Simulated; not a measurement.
Molecular dynamics, with input and output: CH₄ClGeN

CH₄ClGeN, SMILES N=[C](Cl)[GeH3], computed with RKS PBE/6-31G*.

The geometry comes from this level: PBE0-D4/def2-TZVP.

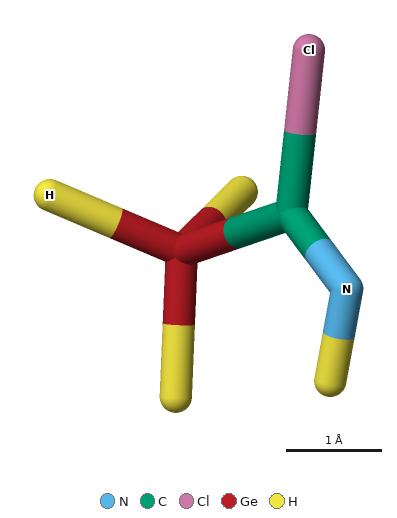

Figure 1. The structure as given in the input (stick view, seen at an oblique angle). Sticks mark near contacts. Bond lengths as drawn: C–Cl 1.76 Å, C–Ge 1.98 Å, C–N 1.25 Å, Ge–H 1.53 to 1.54 Å and H–N 1.02 Å.

### The input
```yaml
crystal:
  periodic: [false, false, false]
  atoms:
    - {symbol: N, position_ang: [1.745091, 0.562221, -0.601114]}
    - {symbol: C, position_ang: [0.933508, 0.097741, 0.228920]}
    - {symbol: Cl, position_ang: [1.541647, -0.346220, 1.815154]}
    - {symbol: Ge, position_ang: [-1.004947, -0.232252, 0.038325]}
    - {symbol: H, position_ang: [1.283328, 0.783499, -1.482633]}
    - {symbol: H, position_ang: [-1.750571, 0.602145, 1.084289]}
    - {symbol: H, position_ang: [-1.383823, 0.201733, -1.386833]}
    - {symbol: H, position_ang: [-1.272032, -1.725867, 0.248094]}
basis:
  gaussian: {orbitals: "6-31G*"}
hamiltonian: {xc: {name: PBE}}
md: {timestep: 2 fs, n_steps: 30, ensemble: nvt_nose_hoover, temperature: 1000, initial_velocities: maxwell_boltzmann, seed: 894}
```

Launched with:
```bash
dft run in.yaml --threads 4 --pin off --events-out ev --progress --plain --max-ram 10444MiB
```

### The program's output
```
Functional definition: PBE
  name "PBE"
  cite "Perdew, Burke & Ernzerhof, Phys. Rev. Lett. 77, 3865 (1996) doi:10.1103/PhysRevLett.77.3865"
  parent pbe
  parameter kappa = 0.804
  parameter beta = 0.06672455060314922
  exchange = pbe_x(kappa = kappa, mu = beta*pi^2/3)
  correlation = pbe_c(beta = beta)
1109 factors; their error is unknown
mean field evaluation 1: about -71600.5976 eV, gradient 5.6e1 eV
mean field evaluation 2: about -71561.4889 eV, gradient 1.3e2 eV
mean field evaluation 4: about -71606.1891 eV, gradient 2.1e1 eV
mean field evaluation 8: about -71607.1401 eV, gradient 6.8e-2 eV
mean field evaluation 16: about -71607.0941 eV, gradient 1.1e-4 eV
mean field -71607.09413100 eV, -2631.5121722827 hartree, gradient 2.0e-5 eV, S^2 0.000000; 0 other end points of the search recorded, 0 dependent functions left out
the calculation of the forces begins
reference -71607.09416695 eV, -2631.5121736036 hartree; 33, 33 occupied and 59, 59 virtual orbitals, 1109 factors
md step     0: t =     0.00 fs  T =  1000.0 K  F+E_penalty+E_count = -71607.09413100 eV  E_kin = 0.775560 eV  conserved = -71606.31857101 eV  (29 SCF iters)
these checks for a lower state are left out or cut short: starts, cluster_reference, orbital_swaps, neighbouring_geometries, increment
1109 factors; their error is unknown
mean field -71607.03461659 eV, -2631.5099851685 hartree, gradient 8.5e-6 eV, S^2 0.000000; 0 other end points of the search recorded, 0 dependent functions left out
the calculation of the forces begins
reference -71607.03465245 eV, -2631.5099864864 hartree; 33, 33 occupied and 59, 59 virtual orbitals, 1109 factors
md step     1: t =     2.00 fs  T =   935.8 K  F+E_penalty+E_count = -71607.03461659 eV  E_kin = 0.725766 eV  conserved = -71606.30885499 eV  (32 SCF iters)
[... from here on the SCF iterations and repeated set-up lines of each step are left out, up to the last step ...]
md step     2: t =     4.00 fs  T =   845.7 K  F+E_penalty+E_count = -71606.96506714 eV  E_kin = 0.655887 eV  conserved = -71606.30922580 eV  (32 SCF iters)
md step     3: t =     6.00 fs  T =   738.6 K  F+E_penalty+E_count = -71606.88781785 eV  E_kin = 0.572798 eV  conserved = -71606.31517826 eV  (31 SCF iters)
md step     4: t =     8.00 fs  T =   584.9 K  F+E_penalty+E_count = -71606.75532946 eV  E_kin = 0.453608 eV  conserved = -71606.30208049 eV  (32 SCF iters)
md step     5: t =    10.00 fs  T =   506.9 K  F+E_penalty+E_count = -71606.70027952 eV  E_kin = 0.393165 eV  conserved = -71606.30777827 eV  (31 SCF iters)
md step     6: t =    12.00 fs  T =   489.4 K  F+E_penalty+E_count = -71606.68105756 eV  E_kin = 0.379588 eV  conserved = -71606.30256303 eV  (31 SCF iters)
md step     7: t =    14.00 fs  T =   560.4 K  F+E_penalty+E_count = -71606.74496500 eV  E_kin = 0.434638 eV  conserved = -71606.31204103 eV  (31 SCF iters)
md step     8: t =    16.00 fs  T =   602.6 K  F+E_penalty+E_count = -71606.77283245 eV  E_kin = 0.467356 eV  conserved = -71606.30803855 eV  (31 SCF iters)
md step     9: t =    18.00 fs  T =   655.9 K  F+E_penalty+E_count = -71606.81299266 eV  E_kin = 0.508657 eV  conserved = -71606.30797429 eV  (31 SCF iters)
md step    10: t =    20.00 fs  T =   724.9 K  F+E_penalty+E_count = -71606.87004964 eV  E_kin = 0.562166 eV  conserved = -71606.31285307 eV  (31 SCF iters)
md step    11: t =    22.00 fs  T =   726.3 K  F+E_penalty+E_count = -71606.86897866 eV  E_kin = 0.563307 eV  conserved = -71606.31217165 eV  (31 SCF iters)
md step    12: t =    24.00 fs  T =   654.6 K  F+E_penalty+E_count = -71606.81474868 eV  E_kin = 0.507647 eV  conserved = -71606.31518493 eV  (31 SCF iters)
md step    13: t =    26.00 fs  T =   522.1 K  F+E_penalty+E_count = -71606.69599534 eV  E_kin = 0.404885 eV  conserved = -71606.30067472 eV  (31 SCF iters)
md step    14: t =    28.00 fs  T =   472.9 K  F+E_penalty+E_count = -71606.66728699 eV  E_kin = 0.366756 eV  conserved = -71606.31150046 eV  (31 SCF iters)
md step    15: t =    30.00 fs  T =   435.3 K  F+E_penalty+E_count = -71606.63281127 eV  E_kin = 0.337637 eV  conserved = -71606.30758292 eV  (31 SCF iters)
md step    16: t =    32.00 fs  T =   410.7 K  F+E_penalty+E_count = -71606.61390319 eV  E_kin = 0.318534 eV  conserved = -71606.30927412 eV  (31 SCF iters)
md step    17: t =    34.00 fs  T =   391.9 K  F+E_penalty+E_count = -71606.59557817 eV  E_kin = 0.303948 eV  conserved = -71606.30711065 eV  (31 SCF iters)
md step    18: t =    36.00 fs  T =   430.1 K  F+E_penalty+E_count = -71606.62283388 eV  E_kin = 0.333554 eV  conserved = -71606.30654064 eV  (29 SCF iters)
md step    19: t =    38.00 fs  T =   490.8 K  F+E_penalty+E_count = -71606.67696870 eV  E_kin = 0.380645 eV  conserved = -71606.31575669 eV  (31 SCF iters)
md step    20: t =    40.00 fs  T =   465.8 K  F+E_penalty+E_count = -71606.64483581 eV  E_kin = 0.361250 eV  conserved = -71606.30544172 eV  (31 SCF iters)
md step    21: t =    42.00 fs  T =   463.3 K  F+E_penalty+E_count = -71606.64626430 eV  E_kin = 0.359299 eV  conserved = -71606.31134616 eV  (31 SCF iters)
md step    22: t =    44.00 fs  T =   447.6 K  F+E_penalty+E_count = -71606.62500467 eV  E_kin = 0.347169 eV  conserved = -71606.30486380 eV  (31 SCF iters)
md step    23: t =    46.00 fs  T =   449.4 K  F+E_penalty+E_count = -71606.63378384 eV  E_kin = 0.348548 eV  conserved = -71606.31504577 eV  (31 SCF iters)
md step    24: t =    48.00 fs  T =   385.1 K  F+E_penalty+E_count = -71606.57500686 eV  E_kin = 0.298671 eV  conserved = -71606.30889607 eV  (31 SCF iters)
md step    25: t =    50.00 fs  T =   324.7 K  F+E_penalty+E_count = -71606.51677299 eV  E_kin = 0.251793 eV  conserved = -71606.30003368 eV  (31 SCF iters)
md step    26: t =    52.00 fs  T =   386.9 K  F+E_penalty+E_count = -71606.57367628 eV  E_kin = 0.300065 eV  conserved = -71606.31133840 eV  (31 SCF iters)
md step    27: t =    54.00 fs  T =   460.1 K  F+E_penalty+E_count = -71606.62399761 eV  E_kin = 0.356799 eV  conserved = -71606.30829490 eV  (31 SCF iters)
md step    28: t =    56.00 fs  T =   495.3 K  F+E_penalty+E_count = -71606.65345352 eV  E_kin = 0.384163 eV  conserved = -71606.31437813 eV  (31 SCF iters)
md step    29: t =    58.00 fs  T =   473.2 K  F+E_penalty+E_count = -71606.62028317 eV  E_kin = 0.367033 eV  conserved = -71606.30257122 eV  (31 SCF iters)
these checks for a lower state are left out or cut short: starts, cluster_reference, orbital_swaps, neighbouring_geometries, increment
1109 factors; their error is unknown
mean field -71606.66276224 eV, -2631.4963197729 hartree, gradient 8.1e-6 eV, S^2 0.000000; 0 other end points of the search recorded, 0 dependent functions left out
the calculation of the forces begins
reference -71606.66279866 eV, -2631.4963211114 hartree; 33, 33 occupied and 59, 59 virtual orbitals, 1109 factors
1109 factors; their error is unknown
mean field evaluation 256: about -71606.6063 eV, gradient 5.5e0 eV
mean field -71606.66276224 eV, -2631.4963197729 hartree, gradient 2.4e-5 eV, S^2 0.000000; 1 other end points of the search recorded, 0 dependent functions left out
the calculation of the forces begins
reference -71606.66279866 eV, -2631.4963211114 hartree; 33, 33 occupied and 59, 59 virtual orbitals, 1109 factors
md step    30: t =    60.00 fs  T =   525.4 K  F+E_penalty+E_count = -71606.66276224 eV  E_kin = 0.407511 eV  conserved = -71606.30913565 eV  (29 SCF iters)
```

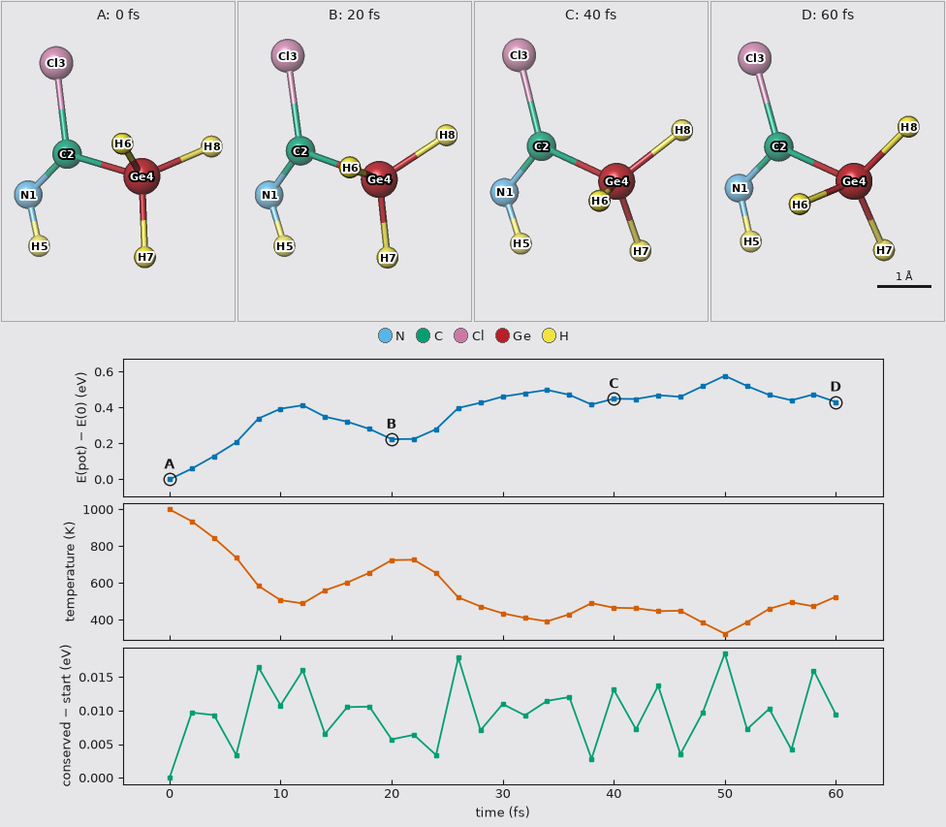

Figure 2. Frames of the molecular dynamics (ball-and-stick, seen at a tilt) above the curves, on which the letters mark them. The trajectory kept here has 31 frames over 60 fs. The temperature starts at 1000 K, ranges from 325 to 1000 K and averages 440 K over the second half. The potential energy ends 0.431 eV above its first value. The conserved quantity stays within 0.019 eV. After an unweighted best fit of the last frame on the first, the root-mean-square displacement is 0.55 Å.

```
Total energy: -71606.66279866 eV, -2631.4963211114 hartree
Atom 0 at     1.674102     0.610190    -0.410198 Å, force     0.359845     1.121920    -2.503238 eV/Å
Atom 1 at     0.894977     0.042653     0.380477 Å, force    -0.415928    -0.709976     0.818250 eV/Å
Atom 2 at     1.803759    -0.356344     1.875271 Å, force    -0.838222    -0.475167     0.624815 eV/Å
Atom 3 at    -1.111381    -0.233945    -0.047074 Å, force     1.104914     0.239004    -0.332724 eV/Å
Atom 4 at     1.218413     0.855236    -1.329787 Å, force     0.221334    -0.146577     0.622187 eV/Å
Atom 5 at    -1.487349     1.279316     0.090100 Å, force    -0.305782    -0.277135    -0.124733 eV/Å
Atom 6 at    -1.010708    -0.660137    -1.623286 Å, force    -0.267782     0.196294     1.145743 eV/Å
Atom 7 at    -1.947047    -1.145030     0.906151 Å, force     0.141622     0.051637    -0.250300 eV/Å
Dipole moment:    -0.630149    -0.044384    -0.338143 e Å
```

### Trajectory as extended XYZ (Å, eV, eV/Å), 12 of the 31 frames kept, from step=0 to step=30
```
8
Properties=species:S:1:pos:R:3:forces:R:3 step=0 time_fs=0.0 energy=-71607.09413 temperature=1000.0
N     1.7451    0.5622   -0.6011    1.1723   0.4206  -0.5011
C     0.9335    0.0977    0.2289   -0.8847  -0.2926   0.3090
Cl    1.5416   -0.3462    1.8152    0.2206  -0.1827   0.6355
Ge   -1.0049   -0.2323    0.0383    0.0275  -0.0111   0.0468
H     1.2833    0.7835   -1.4826   -0.2256   0.1154  -0.4510
H    -1.7506    0.6021    1.0843   -0.1530   0.1376   0.1711
H    -1.3838    0.2017   -1.3868   -0.0850   0.0688  -0.2402
H    -1.2720   -1.7259    0.2481   -0.0721  -0.2560   0.0298
8
Properties=species:S:1:pos:R:3:forces:R:3 step=3 time_fs=6.0 energy=-71606.88782 temperature=738.6
N     1.7127    0.5438   -0.6163    0.0573   0.1135   1.2550
C     0.8862    0.1435    0.2772    1.1898  -0.2169  -1.0694
Cl    1.5945   -0.3573    1.8471   -0.1834   0.0215  -0.0559
Ge   -1.0196   -0.2376    0.0162   -0.0264   0.9495   1.0548
H     1.2438    0.8675   -1.4625   -0.3791  -0.1203  -0.4189
H    -1.6466    0.8517    0.9695   -0.2145  -0.5326  -0.0890
H    -1.2555    0.3385   -1.3900   -0.2222  -0.4242  -0.3655
H    -1.2518   -1.7134    0.4494   -0.2214   0.2095  -0.3110
8
Properties=species:S:1:pos:R:3:forces:R:3 step=5 time_fs=10.0 energy=-71606.70028 temperature=506.9
N     1.6924    0.5356   -0.6182   -0.4595   0.4779   0.8369
C     0.8681    0.1699    0.2958    1.6223  -0.5762  -1.0073
Cl    1.6290   -0.3647    1.8685   -0.4576   0.1721  -0.4354
Ge   -1.0292   -0.2390    0.0042   -0.0953   1.6620   0.3255
H     1.1840    0.8834   -1.4567    0.0440  -0.3866   0.1540
H    -1.6210    0.9382    0.8883   -0.3176  -0.6579  -0.0985
H    -1.2159    0.3682   -1.4848   -0.1039  -0.9242   0.6406
H    -1.2785   -1.6842    0.5341   -0.2325   0.2328  -0.4159
8
Properties=species:S:1:pos:R:3:forces:R:3 step=8 time_fs=16.0 energy=-71606.77283 temperature=602.6
N     1.6559    0.5347   -0.6080    1.2844   0.5872   0.4063
C     0.8745    0.1923    0.3056    0.1476  -1.5371   0.8349
Cl    1.6769   -0.3742    1.8970   -0.6606   0.3798  -0.7291
Ge   -1.0437   -0.2348   -0.0124    0.5338   0.9851   0.8576
H     1.1167    0.8066   -1.4131   -0.4035   0.2209  -1.0895
H    -1.6865    0.9143    0.7593   -0.5657   0.1159   0.3077
H    -1.1894    0.1682   -1.4805   -0.1568  -0.3806  -0.4398
H    -1.3852   -1.6034    0.5539   -0.1792  -0.3712  -0.1482
8
Properties=species:S:1:pos:R:3:forces:R:3 step=11 time_fs=22.0 energy=-71606.86898 temperature=726.3
N     1.6382    0.5525   -0.6020   -0.0383   0.4938  -1.0226
C     0.8873    0.1734    0.3338   -0.0755  -1.1622   0.3292
Cl    1.7186   -0.3800    1.9184   -0.7855   0.5496  -0.9688
Ge   -1.0563   -0.2258   -0.0249   -0.2930   0.1559   0.8935
H     1.0574    0.7180   -1.4818    0.7279  -0.0288   0.9679
H    -1.9135    0.8840    0.6967    0.1695  -0.2255  -0.2984
H    -1.2081   -0.1752   -1.5795    0.0863   0.0869   0.1746
H    -1.5430   -1.6093    0.5132    0.2085   0.1304  -0.0755
8
Properties=species:S:1:pos:R:3:forces:R:3 step=14 time_fs=28.0 energy=-71606.66729 temperature=472.9
N     1.6284    0.5780   -0.6002   -0.1807  -0.7999   1.7862
C     0.9016    0.1232    0.3684    0.6834   0.1029  -1.4588
Cl    1.7527   -0.3806    1.9305   -0.8712   0.5592  -1.0749
Ge   -1.0701   -0.2163   -0.0334   -0.4021  -0.9859  -0.1520
H     1.0876    0.6621   -1.4705   -0.2197   0.2654   0.0056
H    -2.1009    0.8036    0.5562    0.3857   0.1548  -0.2344
H    -1.2009   -0.4772   -1.6371    0.2837   0.6410   0.8894
H    -1.6377   -1.5913    0.4546    0.3209   0.0625   0.2390
8
Properties=species:S:1:pos:R:3:forces:R:3 step=16 time_fs=32.0 energy=-71606.61390 temperature=410.7
N     1.6208    0.5857   -0.5768   -0.1532  -0.5222   0.1914
C     0.9209    0.0886    0.3717   -0.2079   0.2558  -0.8576
Cl    1.7709   -0.3779    1.9327   -0.8118   0.4321  -0.9748
Ge   -1.0804   -0.2121   -0.0392    0.4226  -1.2173   0.7903
H     1.0675    0.6757   -1.4723    0.3387   0.1429   0.9185
H    -2.1550    0.7671    0.4124    0.0476   0.6748   0.0725
H    -1.1454   -0.5724   -1.5205    0.2213   0.4866  -0.6465
H    -1.6411   -1.5620    0.4529    0.1426  -0.2527   0.5062
8
Properties=species:S:1:pos:R:3:forces:R:3 step=19 time_fs=38.0 energy=-71606.67697 temperature=490.8
N     1.6158    0.5875   -0.5308    1.0074   0.4886  -1.3444
C     0.9414    0.0416    0.3626   -1.5189  -0.0262   1.0543
Cl    1.7917   -0.3707    1.9284   -0.7454   0.0981  -0.7171
Ge   -1.0945   -0.2106   -0.0442    0.2547  -1.2865   0.6340
H     1.0418    0.7574   -1.3858    0.3439   0.0150   0.3757
H    -2.1983    0.8787    0.2101    0.5760   0.0382   0.0418
H    -1.0011   -0.5921   -1.5471    0.0152   0.3371  -0.1432
H    -1.6048   -1.5631    0.5809    0.0671   0.3356   0.0988
8
Properties=species:S:1:pos:R:3:forces:R:3 step=22 time_fs=44.0 energy=-71606.62500 temperature=447.6
N     1.6349    0.5962   -0.5017    0.6862  -0.5237   1.2769
C     0.9259   -0.0018    0.3747   -0.0951   1.2590  -0.1862
Cl    1.8052   -0.3624    1.9170   -0.7863  -0.2443  -0.4402
Ge   -1.1069   -0.2150   -0.0464    1.1030  -0.7608  -0.5323
H     1.0603    0.8563   -1.2805   -0.6112   0.1964  -1.1993
H    -2.0700    1.0226    0.0315    0.3796  -0.1586   0.2769
H    -0.8594   -0.5052   -1.6334   -0.3971   0.0690   0.9783
H    -1.5549   -1.4763    0.7512   -0.2791   0.1629  -0.1742
8
Properties=species:S:1:pos:R:3:forces:R:3 step=25 time_fs=50.0 energy=-71606.51677 temperature=324.7
N     1.6598    0.6007   -0.4649   -1.2525   0.0260  -0.3441
C     0.9038   -0.0125    0.3846    0.6997   1.5717  -0.7130
Cl    1.8113   -0.3563    1.9012   -0.7915  -0.4634  -0.0642
Ge   -1.1144   -0.2229   -0.0498    1.5159   0.1713   1.4481
H     1.0700    0.9327   -1.2905    0.6590  -0.5999   0.6758
H    -1.8214    1.1375   -0.0540   -0.1842   0.2110   0.4791
H    -0.8319   -0.4107   -1.4885   -0.1573  -0.7371  -1.3531
H    -1.5992   -1.3389    0.8756   -0.4892  -0.1796  -0.1287
8
Properties=species:S:1:pos:R:3:forces:R:3 step=27 time_fs=54.0 energy=-71606.62400 temperature=460.1
N     1.6638    0.6020   -0.4394    0.4278  -0.1277   0.5616
C     0.8990    0.0053    0.3806    0.3563   0.6563   0.0847
Cl    1.8110   -0.3546    1.8899   -0.8361  -0.5312   0.2503
Ge   -1.1153   -0.2281   -0.0495    1.3772   0.5665   0.6220
H     1.1514    0.9023   -1.2464   -0.6331   0.2547  -1.3215
H    -1.6768    1.2429   -0.0253   -0.0769  -0.4290   0.3044
H    -0.8581   -0.4636   -1.5546   -0.4031  -0.5037  -0.0935
H    -1.7181   -1.2744    0.9329   -0.2122   0.1143  -0.4079
8
Properties=species:S:1:pos:R:3:forces:R:3 step=30 time_fs=60.0 energy=-71606.66276 temperature=525.4
N     1.6741    0.6102   -0.4102    0.3598   1.1219  -2.5032
C     0.8950    0.0427    0.3805   -0.4159  -0.7100   0.8183
Cl    1.8038   -0.3563    1.8753   -0.8382  -0.4752   0.6248
Ge   -1.1114   -0.2339   -0.0471    1.1049   0.2390  -0.3327
H     1.2184    0.8552   -1.3298    0.2213  -0.1466   0.6222
H    -1.4873    1.2793    0.0901   -0.3058  -0.2771  -0.1247
H    -1.0107   -0.6601   -1.6233   -0.2678   0.1963   1.1457
H    -1.9470   -1.1450    0.9062    0.1416   0.0516  -0.2503
```

### Summary

- outcome: finished
- mean temperature over the second half: 440 K
- trajectory: 30 steps, 60 fs
- ensemble: nvt_nose_hoover
- temperature in the input: 1000 K
- time step: 2 fs
- potential energy (last step): −71606.6628 eV
- SCF solution under orbital rotations (last step): stable
- largest force (length of the vector) (last step): 2.767 eV/Å
- dipole moment (last step): 3.44 D
- hardware: 4 threads of Intel Xeon, 15 GiB of memory available, shared host
- wall time: 19 s (CPU time 66 s)
- peak memory: 0.15 GiB

### Notes

So short a trajectory is not equilibrated. The temperature stays far from the 1000 K of the thermostat over the second half: the run isn't equilibrated.
